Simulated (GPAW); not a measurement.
# PtS2: what the settings do to the optical spectrum

Aim: to see which settings the spectrum of PtS2 depends on, and what each costs.

Calculated with GPAW 26.7.0; DFT, PBE, plane-wave PAW (GPAW data sets), scalar-relativistic, RPA, optical limit.

**1. Starting point**

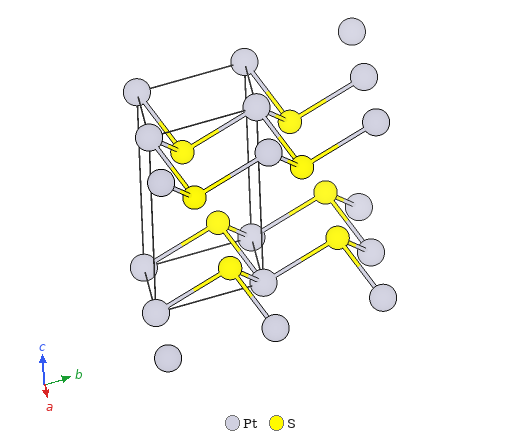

The cell as given, slightly off an axis (platinum light grey, sulfur yellow). 2×2×1 cells are drawn. Bonds to atoms that aren't drawn are left out. Some periodic images of atoms are drawn too.

**2. Ground state**

The self-consistent density comes first; it also tells whether there is a gap, which decides the occupations and the need for a Drude term.

This step: DFT, PBE, plane-wave PAW (GPAW data sets), scalar-relativistic, ground state (GPAW 26.7.0).

The input, gs.py:

```python
from ase import Atoms
from ase.dft.bandgap import bandgap
from gpaw import GPAW, PW, FermiDirac

atoms = Atoms(['Pt', 'S', 'S'],
              cell=[[3.543200000006, 0.000000000000, 0.000000000000],
                    [-1.771600000003, 3.068501210694, 0.000000000000],
                    [0.000000000000, 0.000000000000, 5.038800000000]],
              scaled_positions=[[0.000000000000, 0.000000000000, 0.000000000000],
                                [0.666666666667, 0.333333333333, 0.773000000000],
                                [0.333333333333, 0.666666666667, 0.227000000000]],
              pbc=[True, True, True])
atoms.calc = GPAW(mode=PW(400), xc='PBE', kpts={'size': (9, 9, 5), 'gamma': True},
                  occupations=FermiDirac(0.05), maxiter=150, txt='gs.txt')
print('energy (eV)', atoms.get_potential_energy())
print('Fermi level (eV)', atoms.calc.get_fermi_level())
print('valence electrons', atoms.calc.get_number_of_electrons())
print('gap (eV)', bandgap(atoms.calc, output=None)[0])
print('direct gap (eV)', bandgap(atoms.calc, direct=True, output=None)[0])
atoms.calc.write('gs.gpw')
```

Command:

```bash
$ OMP_NUM_THREADS=1 python gs.py
```

Numbers of over 12 decimals in the logs are rounded to 6 here.

Log:

```text
__  _  _
 | _ |_)|_||  |
 |__||  | ||/\| - 26.7.0

Versions:
  Python: 3.12.14
  ASE:    3.29.0
  Numpy:  2.5.5
  Scipy:  1.18.1
  Libxc:  7.0.0

Input parameters:
  mode=PW(ecut=400.0),
  kpts=MonkhorstPack(size=(9, 9, 5), gamma=True),
  maxiter=150,
  occupations=Occupations(name='fermi-dirac', width=0.05, fixmagmom=False),
  xc=XC(name='PBE')

Diagonalizing LCAO Hamiltonian
Converting LCAO to pw mode

            S

[...]
|         18 |        15.265 |     0.000 |
|         19 |        15.265 |     0.000 |

Gap: 0.992 eV
Transition (v -> c):
  (s=0, k=12, n=13, [0.22, 0.00, -0.20]) -> (s=0, k=22, n=14, [0.33, 0.00, -0.20])
Direct/indirect transitions are different
Direct gap: 1.041 eV
Transition at: (s=0, k=12, n=13, [0.22, 0.00, -0.20])

--- standard output ---
energy (eV) -15.440268
Fermi level (eV) 7.869411
valence electrons 28.0
gap (eV) 0.991705
direct gap (eV) 1.040553
[key lines of the parts left out:]
Converged in 9 steps
Free energy:     -15.440270
dipole moment: (-6.145617, -10.644521, -17.479417)  # |e|*Ang
```

Run time: 20 s. Hardware: 1 thread of Arm Neoverse V1, shared host; peak memory 0.17 GiB.

This step gave:

* energy: -15.44 eV
* Fermi energy: 7.869 eV
* gap on the k-mesh: 0.9917 eV
* direct gap on the mesh: 1.041 eV
* electrons: 28

There is a gap, 0.99 eV on this mesh (points off the mesh can give less), so no carriers' term is needed.

**3. Bands for the response**

At the fixed density, many empty bands are solved on the mesh of the response, since the spectrum sums over them.

This step: DFT, PBE, plane-wave PAW (GPAW data sets), scalar-relativistic, bands at fixed density (GPAW 26.7.0).

The input, nscf.py:

```python
from ase.dft.bandgap import bandgap
from gpaw import GPAW, FermiDirac

calc = GPAW('gs.gpw').fixed_density(kpts={'size': (18, 18, 12), 'gamma': True}, nbands=48, convergence={'bands': 42},
                                    occupations=FermiDirac(0.001), txt='nscf.txt')
print('gap (eV)', bandgap(calc, output=None)[0])
print('direct gap (eV)', bandgap(calc, direct=True, output=None)[0])
print('top band over the Fermi level (eV)', min(calc.get_eigenvalues(kpt=k)[41] for k in range(len(calc.get_ibz_k_points()))) - calc.get_fermi_level())
calc.write('full.gpw', mode='all')
```

Command:

```bash
$ OMP_NUM_THREADS=1 python nscf.py
```

Log:

```text
Diagonalizing LCAO Hamiltonian
Converting LCAO to pw mode
convergence criteria:
- Maximum integral of absolute [eigenst]ate change: 4e-08 eV^2 / valence electron
maximum number of iterations: 150

SCF iterations
|iter     |      energy | eigst |  dens |
|iter:   1||             | +3.32 |       |
|iter:   2||             | +2.02 |       |
|iter:   3||             | +1.02 |       |
[...]
|iter:  11||             | -6.12 |       |
|iter:  12||             | -6.82 |       |
|iter:  13||             | -7.43c|       |
SCF steps: 13
  __  _  _
 | _ |_)|_||  |
 |__||  | ||/\| - 26.7.0

Versions:
  Python: 3.12.14
  ASE:    3.29.0
  Numpy:  2.5.5
  Scipy:  1.18.1
  Libxc:  7.0.0

Input parameters:
  mode=PW(ecut=400.0),
  convergence={'bands': 42},
  gpts=array([18, 18, 24]),
  kpts=MonkhorstPack(size=(18, 18, 12), gamma=True),
  maxiter=150,
  nbands=48,
  occupations=Occupations(name='fermi-dirac', width=0.001, fixmagmom=False),
  parallel={},
  xc=XC(name='PBE')

--- standard output ---
gap (eV) 0.704217
direct gap (eV) 0.947121
top band over the Fermi level (eV) 28.100086
```

Wall time 7.9 min (1 thread); peak memory 0.55 GiB.

Read-outs, printed or worked out from the files:

| Property | Result |
| --- | --- |
| gap on the k-mesh | 0.7042 eV |
| direct gap on the mesh | 0.9471 eV |

**4. Dielectric function, RPA**

Transitions between filled and empty bands, summed over the zone, give the optical response, so mesh, band count and broadening shape it.

The induced potential is part of this response.

This step: DFT, PBE, plane-wave PAW (GPAW data sets), scalar-relativistic, RPA, optical limit (GPAW 26.7.0).

The input, df.py:

```python
from gpaw.response.df import DielectricFunction

df = DielectricFunction('full.gpw', frequencies={'type': 'nonlinear', 'domega0': 0.03, 'omega2': 8},
                        ecut=50,
                        eta=0.2,
                        nbands=42,
                        txt='df.txt')
for direction in ['x', 'z']:
    df.get_dielectric_function(xc='RPA', direction=direction, filename=f'df_{direction}.csv')
```

Command:

```bash
$ OMP_NUM_THREADS=1 python df.py
```

Log:

```text
Using integrator: PointIntegrator
NonLinearFrequencyDescriptor(from 0.000 to 86.247 eV, 527 points)
Nonperiodic BCs:  [False False False]
Using integrator: PointIntegrator
NonLinearFrequencyDescriptor(from 0.000 to 86.247 eV, 527 points)
Nonperiodic BCs:  [False False False]

Calculating chi0 body with:
    Ground state adapter containing:
    Number of spins: 1
    Number of kpoints: 3888
    Number of irreducible kpoints: 394
    Number of completely occupied states: 14
    Number of partially occupied states: 14

    Linear response parametrization:
    q_c: [0.0, 0.0, 0.0]
[...]
Calculating chi0 optical extensions with:
    Ground state adapter containing:
    Number of spins: 1
    Number of kpoints: 3888
    Number of irreducible kpoints: 394
    Number of completely occupied states: 14
    Number of partially occupied states: 14

    Linear response parametrization:
    Number of frequency points: 527
    Planewave cutoff: 50.0
    Number of bands: 42
    Number of planewaves: 41
    Broadening (eta): 0.2
Integrating chi0 head and wings.

Symmetries of q_c:
    Direct symmetries (Uq -> q): 12
    Indirect symmetries (TUq -> q): 0
In total 12 allowed symmetries.

394 groups of equivalent kpoints. 89.866255% reduction.

Integral kind: spectral function wings
```

The job ended after 68 s (1 thread; peak memory 0.32 GiB).

Read-outs, printed or worked out from the files:

```
electronic dielectric constant ε∞, mean over x, y and z (by symmetry where fewer were run) : 14.14
```

Sum at mesh points, not converged in k; values under the direct gap are tails of Lorentzian lines. Im ε against photon energy; read off at these points:

| photon energy (eV) | E ∥ x | E ∥ z |
| --- | --- | --- |
| 0.0 | 0 | 0 |
| 1.0 | 2.45 | 3.10 |
| 1.6 | 12.3 | 7.05 |
| 2.0 | 15.5 | 5.80 |
| 2.4 | 17.4 | 4.96 |
| 3.0 | 15.3 | 5.69 |
| 4.0 | 9.92 | 2.77 |
| 5.0 | 4.73 | 1.32 |
| 6.0 | 4.63 | 3.13 |
| 6.7 | 5.40 | 3.59 |
| 7.0 | 6.05 | 3.43 |
| 8.0 | 6.84 | 2.96 |
| 9.0 | 4.08 | 3.17 |
| 10.0 | 2.23 | 2.93 |
| 11.0 | 2.48 | 3.03 |
| 12.0 | 2.88 | 3.45 |
| 13.0 | 2.73 | 2.91 |
| 14.0 | 2.02 | 2.29 |
| 15.0 | 1.49 | 2.04 |
| 16.0 | 1.22 | 1.85 |
| 17.0 | 1.08 | 1.73 |
| 18.0 | 0.830 | 1.47 |
| 19.0 | 0.694 | 1.23 |

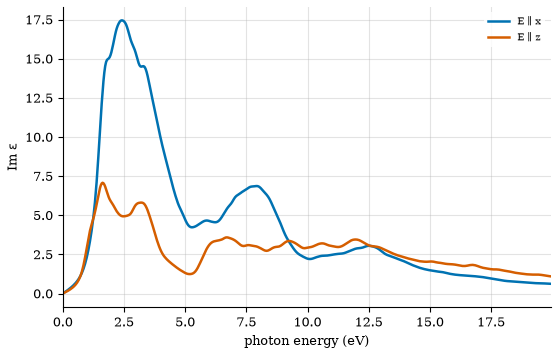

Im ε, plotted against photon energy.

The most distinct maxima of the Im ε (E ∥ x) lie at 2.43 and 7.91 eV, the highest at 2.43 eV. 

**5. Coarser mesh, 6×6×6**

The spectrum is a sum over the zone, so the mesh is the first thing to converge.

This step: DFT, PBE, plane-wave PAW (GPAW data sets), scalar-relativistic, bands at fixed density (GPAW 26.7.0).

nscf.py: that of step 3 with these lines changed.

```diff
@@ -3,3 +3,3 @@
 
-calc = GPAW('gs.gpw').fixed_density(kpts={'size': (18, 18, 12), 'gamma': True}, nbands=48, convergence={'bands': 42},
+calc = GPAW('gs.gpw').fixed_density(kpts={'size': (6, 6, 6), 'gamma': True}, nbands=48, convergence={'bands': 42},
                                     occupations=FermiDirac(0.001), txt='nscf.txt')
```

Command:

```bash
$ OMP_NUM_THREADS=1 python nscf.py
```

Log:

```text
Diagonalizing LCAO Hamiltonian
Converting LCAO to pw mode
convergence criteria:
- Maximum integral of absolute [eigenst]ate change: 4e-08 eV^2 / valence electron
maximum number of iterations: 150

SCF iterations
|iter     |      energy | eigst |  dens |
|iter:   1||             | +3.32 |       |
|iter:   2||             | +2.02 |       |
|iter:   3||             | +1.04 |       |
[...]
|iter:  12||             | -6.40 |       |
|iter:  13||             | -6.95 |       |
|iter:  14||             | -7.54c|       |
SCF steps: 14
  __  _  _
 | _ |_)|_||  |
 |__||  | ||/\| - 26.7.0

Versions:
  Python: 3.12.14
  ASE:    3.29.0
  Numpy:  2.5.5
  Scipy:  1.18.1
  Libxc:  7.0.0

Input parameters:
  mode=PW(ecut=400.0),
  convergence={'bands': 42},
  gpts=array([18, 18, 24]),
  kpts=MonkhorstPack(size=(6, 6, 6), gamma=True),
  maxiter=150,
  nbands=48,
  occupations=Occupations(name='fermi-dirac', width=0.001, fixmagmom=False),
  parallel={},
  xc=XC(name='PBE')

--- standard output ---
gap (eV) 0.894901
direct gap (eV) 1.437028
top band over the Fermi level (eV) 28.220230
```

It took 45 s on 1 thread; peak memory 0.2 GiB.

This step gave:

- gap on the k-mesh: 0.8949 eV
- direct gap on the mesh: 1.437 eV

Against step 3 (now k-mesh 6×6×6), the gap on the k-mesh goes from 0.70 to 0.89 eV and the direct gap on the mesh goes from 0.947 eV to 1.44 eV. The gap moves the expected way: the denser mesh comes nearer the band edges.

**6. Dielectric function on the coarser mesh, 6×6×6**

This step: DFT, PBE, plane-wave PAW (GPAW data sets), scalar-relativistic, RPA, optical limit (GPAW 26.7.0).

df.py: that of step 4 with these lines changed.

```diff
@@ -7,3 +7,3 @@
                         txt='df.txt')
-for direction in ['x', 'z']:
+for direction in ['x']:
     df.get_dielectric_function(xc='RPA', direction=direction, filename=f'df_{direction}.csv')
```

Command:

```bash
$ OMP_NUM_THREADS=1 python df.py
```

Log:

```text
Using integrator: PointIntegrator
NonLinearFrequencyDescriptor(from 0.000 to 86.247 eV, 527 points)
Nonperiodic BCs:  [False False False]
Using integrator: PointIntegrator
NonLinearFrequencyDescriptor(from 0.000 to 86.247 eV, 527 points)
Nonperiodic BCs:  [False False False]

Calculating chi0 body with:
    Ground state adapter containing:
    Number of spins: 1
    Number of kpoints: 216
    Number of irreducible kpoints: 34
    Number of completely occupied states: 14
    Number of partially occupied states: 14

    Linear response parametrization:
    q_c: [0.0, 0.0, 0.0]
[...]
Calculating chi0 optical extensions with:
    Ground state adapter containing:
    Number of spins: 1
    Number of kpoints: 216
    Number of irreducible kpoints: 34
    Number of completely occupied states: 14
    Number of partially occupied states: 14

    Linear response parametrization:
    Number of frequency points: 527
    Planewave cutoff: 50.0
    Number of bands: 42
    Number of planewaves: 41
    Broadening (eta): 0.2
Integrating chi0 head and wings.

Symmetries of q_c:
    Direct symmetries (Uq -> q): 12
    Indirect symmetries (TUq -> q): 0
In total 12 allowed symmetries.

34 groups of equivalent kpoints. 84.259259% reduction.

Integral kind: spectral function wings
```

Elapsed: 8 s, on 1 thread; peak memory 0.27 GiB.

Numbers from this step:

| Item | Value |
| --- | --- |
| electronic dielectric constant ε∞ along x | 17.13 |

The sum runs over mesh points 0.34 Å⁻¹ apart with no interpolation, so peaks are partly noise of the mesh, and static values can be far off.

The runs together. The Im ε by photon energy; read off at these points:

| photon energy (eV) | base run | dielectric function on the coarser mesh, 6×6×6 |
| --- | --- | --- |
| 0.0 | 0 | 0 |
| 1.0 | 2.45 | 2.12 |
| 2.0 | 15.5 | 17.6 |
| 2.4 | 17.4 | 17.5 |
| 2.6 | 17.1 | 19.0 |
| 3.0 | 15.3 | 15.3 |
| 4.0 | 9.92 | 10.4 |
| 5.0 | 4.73 | 4.91 |
| 6.0 | 4.63 | 4.45 |
| 7.0 | 6.05 | 6.39 |
| 8.0 | 6.84 | 7.20 |
| 9.0 | 4.08 | 4.08 |
| 10.0 | 2.23 | 2.04 |
| 11.0 | 2.48 | 2.38 |
| 12.0 | 2.88 | 2.79 |
| 13.0 | 2.73 | 2.50 |
| 14.0 | 2.02 | 2.19 |
| 15.0 | 1.49 | 1.58 |
| 16.0 | 1.22 | 1.14 |
| 17.0 | 1.08 | 1.06 |
| 18.0 | 0.830 | 0.803 |
| 19.0 | 0.694 | 0.686 |

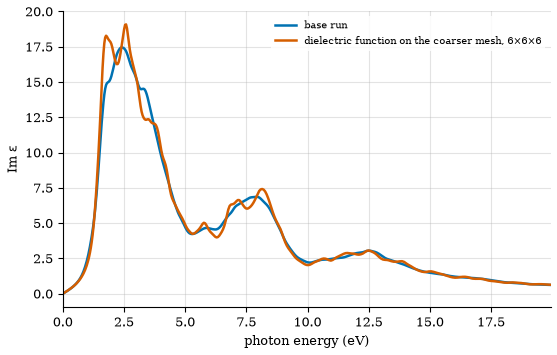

Im ε, plotted against photon energy.

ε∞ along x goes from 16.6 to 17.1, in 9.8 % of the base run's time with the bands' step included (this step alone took 8 s, against 68 s). The two runs hold different numbers of directions, so their times don't compare closely.

**7. Outcome**

```yaml
electronic_dielectric_constant_eps_infinity_mean_over_x_y_and_z_by_symmetry_where_fewer_were_run_rpa: 14.1
```

In words: ε∞ moves in “dielectric function on the coarser mesh, 6×6×6, E ∥ x” (+3 %). On the mesh the gap is 0.70 eV and the least direct gap 0.95 eV, so on this mesh the band edges lie at different points. Excitons and phonon-assisted transitions are missing; PBE gaps are as a rule too small, which pulls the onset down and ε∞ up. Spin-orbit coupling is left out although heavy atoms are present. In this version of GPAW the matrix elements of the optical limit are incomplete, which can lower ε − 1 by up to a tenth where first-row anions or d states rule, and shift it by more in d metals. In the base run the sum runs over mesh points 0.11 Å⁻¹ apart with no interpolation, so peaks are partly noise of the mesh; over so small a direct gap single mesh points weigh heavily, so ε∞, n and their changes from run to run can be far off.

[Machine, clock and banner lines and Python warnings are left out of the logs.]

[Logs are printed without paths, hosts, clocks, repeated set-up lines and the standing remarks that a program may print on its own settings, such as how far it seeks lower states.]

[Hosts, paths, dates, database ids (printed as entryN), source tags and the programs' standing remarks are cut or masked in the printed files.]
